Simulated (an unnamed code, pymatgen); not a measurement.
# Lattice constants of NaF: measured and computed

NaF, cubic, space group Fm3̄m (No. 225), with a = 4.639 Å, as measured (doi:10.1016/j.jssc.2012.03.004). The cell and the atoms were relaxed at zero pressure with three functionals in the unnamed code.

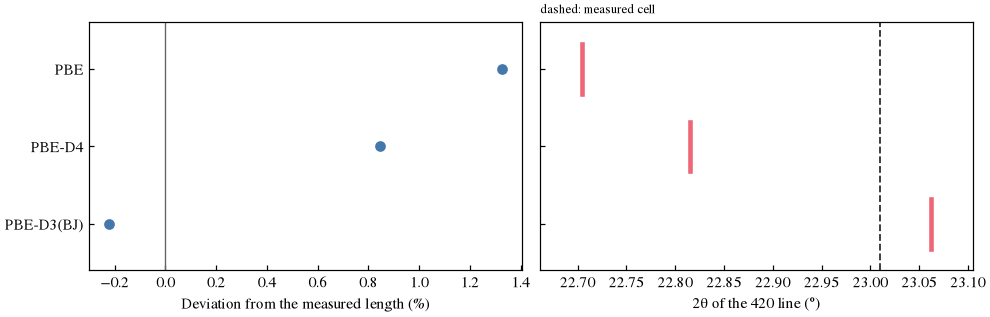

The volume deviates by −0.7 % with PBE-D3(BJ), the smallest cell, to +4.0 % with PBE, the largest. The dispersion correction in PBE-D3(BJ) makes the cell's volume 4.5 % smaller than with PBE alone. In a powder pattern that matters: with X-rays of 0.4138 Å the (420) line stands at 23.01° for the measured cell and between 22.70° and 23.06° for the computed ones, a smaller cell giving the larger angle. The computed cells leave out thermal expansion and zero-point motion, which usually make a real cell slightly larger; it was measured at 300 K.

| functional | a (Å) | volume (%) |
| --- | --- | --- |
| measured | 4.639 |  |
| PBE-D3(BJ) | 4.629 | −0.7 |
| PBE-D4 | 4.678 | +2.6 |
| PBE | 4.701 | +4.0 |

Measured cost of the runs behind these results (NaF), all on 3 threads of Intel Xeon at 2.80GHz (Skylake/Cascade Lake), shared host:

| program | run | level | atoms | k-mesh | cutoff | wall time |
| --- | --- | --- | --- | --- | --- | --- |
| pymatgen | X-ray powder pattern | – | – | – | – | 2.8 s |
| unnamed code | cell relaxation | PBE | 2 | 10×10×10 | 420 eV | 8.4 s |
| unnamed code | cell relaxation | PBE-D3(BJ) | 2 | 10×10×10 | 420 eV | 5.7 s |
| unnamed code | cell relaxation | PBE-D4 | 2 | 10×10×10 | 420 eV | 11 s |
